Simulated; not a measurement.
# Formation energy of C_Al in AlP

C on an Al site (C_Al) in AlP (F4̄3m), in a supercell of 54 atoms, by r²SCAN. Formation energies are given with chemical potentials of the pure elements. For Al that is the Al-rich limit. Other conditions shift all charge states alike, by an amount that depends on the compounds of C too. The solid line is the lowest formation energy, dotted lines continue each charge state, and the slope is the charge.

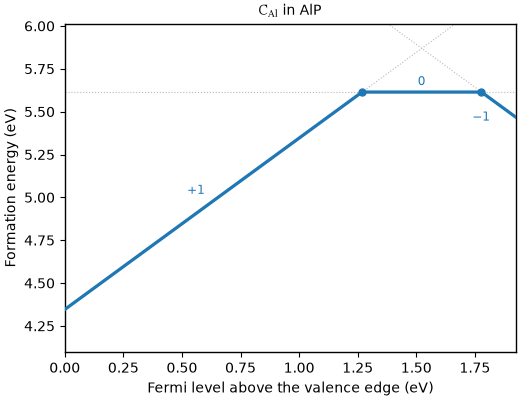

As the Fermi level rises through the gap, the lowest state goes +1 → 0 → −1. The transition levels are ε(+1/0) = 1.27 eV and ε(0/−1) = 1.78 eV, counted from the valence edge. ε(0/−1) lies so close to a band edge that a cell of 54 atoms can't tell it from a shallow level.

Charge states from +1 to −1 were run. Charged states carry corrections for the periodic images and the potential's zero, of up to 0.23 eV. The gap is 1.92 eV in r²SCAN, as a rule still less than the measured one. C is taken from the pure element. If one of its compounds is more stable under these conditions, the defect costs more, by the same amount in every charge state.

Values given without a source come from calculations.

Wall times in the study that this comes from, which may hold more runs than are used here, all on 4 threads of Arm Neoverse V2, shared host:

| run | level | formula | atoms | charge | k-mesh | cutoff | runs | wall time |
| --- | --- | --- | --- | --- | --- | --- | --- | --- |
| relaxation of atoms | r2SCAN | Al26P27C | 54 | -1 | 2×2×2 | 500 eV | 1 | 3.7 min |
| relaxation of atoms | r2SCAN, spin-polarised | Al26P27C | 54 | 0 | 2×2×2 | 500 eV | 1 | 9.6 min |
| relaxation of atoms | r2SCAN | Al26P27C | 54 | +1 | 2×2×2 | 500 eV | 1 | 4.4 min |
| relaxation of atoms | r2SCAN, spin-polarised | Al26P27C | 54 | -1 | 2×2×2 | 500 eV | 1 | 14 min |
| relaxation of atoms | r2SCAN | AlP | 2 | 0 | 6×6×6 | 500 eV | 1 | 1.5 s |
| SCF, from a saved state | r2SCAN | Al26P27C | 54 | -1 | 2×2×2 | 500 eV | 1 | 41 s |
| SCF, from a saved state | r2SCAN, spin-polarised | Al26P27C | 54 | 0 | 2×2×2 | 500 eV | 3 | 2.6 to 2.9 min each |
| SCF and fields at the nuclei, from a saved state | r2SCAN, spin-polarised | Al26P27C | 54 | 0 | 2×2×2 | 500 eV | 1 | 78 s |
| SCF, from a saved state | r2SCAN | Al26P27C | 54 | +1 | 2×2×2 | 500 eV | 1 | 41 s |
| SCF and fields at the nuclei, from a saved state | r2SCAN, spin-polarised | Al26P27C | 54 | -1 | 2×2×2 | 500 eV | 1 | 83 s |
| SCF and bands | r2SCAN | AlP | 2 | 0 | 6×6×6 | 500 eV | 1 | 2.4 s |
| place-levels (post-processing) | r2SCAN | Al26P27C | 54 | 0 | – | – | 1 | 0.35 s |

Each time is that of one step. Some steps read the files of earlier runs, which need not all be listed here.
